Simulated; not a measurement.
Given this structure:

```
CELL_PARAMETERS angstrom
3.60586 0.00000 0.00000
-1.80293 3.12276 0.00000
0.00000 0.00000 5.98351
ATOMIC_POSITIONS crystal
Ga 0.66667 0.33333 0.50117
Ga 0.33333 0.66667 0.00117
P 0.66667 0.33333 0.87283
P 0.33333 0.66667 0.37283
```

> Characterise the structure given above.

The solid is GaP. Its lattice is primitive hexagonal, its space group P6_3mc (No. 186). Type of structure: wurtzite. Counting shared atoms by their share gives 2 Ga, 2 P, or 4 atoms. The Ga atoms are each bonded to four P in a tetrahedral arrangement at 2.22 Å. The coordination shell of P holds four Ga in a tetrahedral arrangement at 2.22 Å. The bonds build a three-dimensional framework.

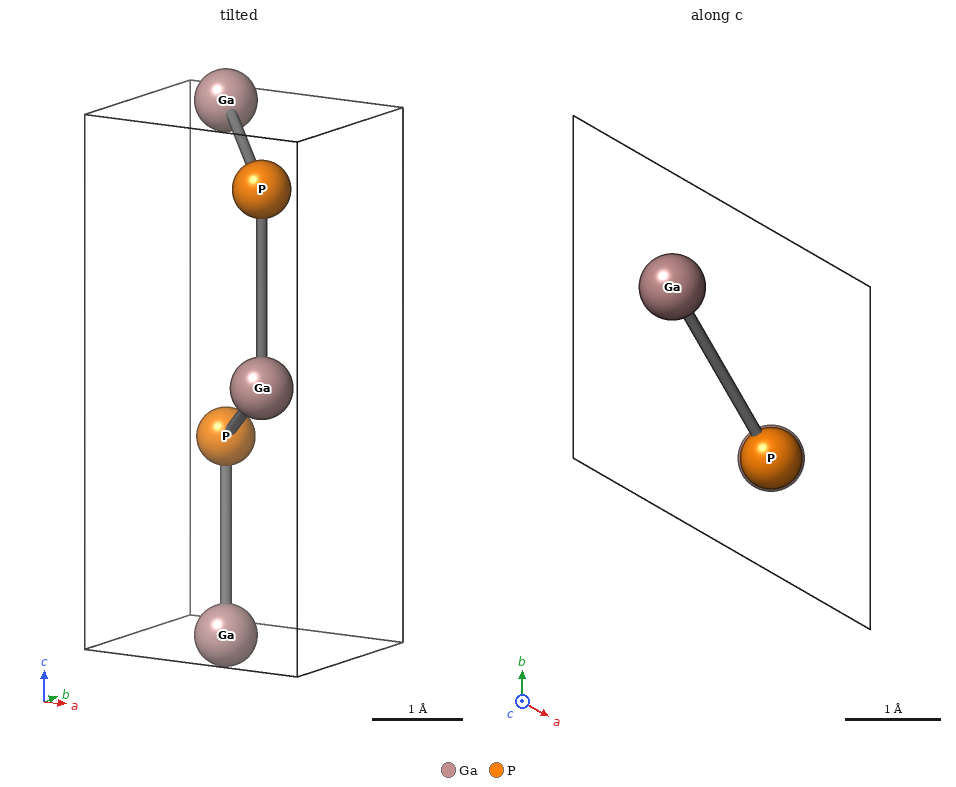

An orthographic ball-and-stick view of the structure, slightly off an axis and along the c axis. The outline marks the conventional unit cell. Colours: gallium pink, phosphorus orange.

The cell started as a structure listed in the Materials Project. The cell was then strained or its atoms displaced on purpose. It was set up as input for a calculation with the program.

Cost: the PBEsol elastic-constant run behind this (4 atoms in its input) was stopped at its time limit after 7.1 min of wall time on one thread of Arm Neoverse V1, with a peak memory of 0.75 GiB. The host was shared, so the time is rough. The program was a development build.
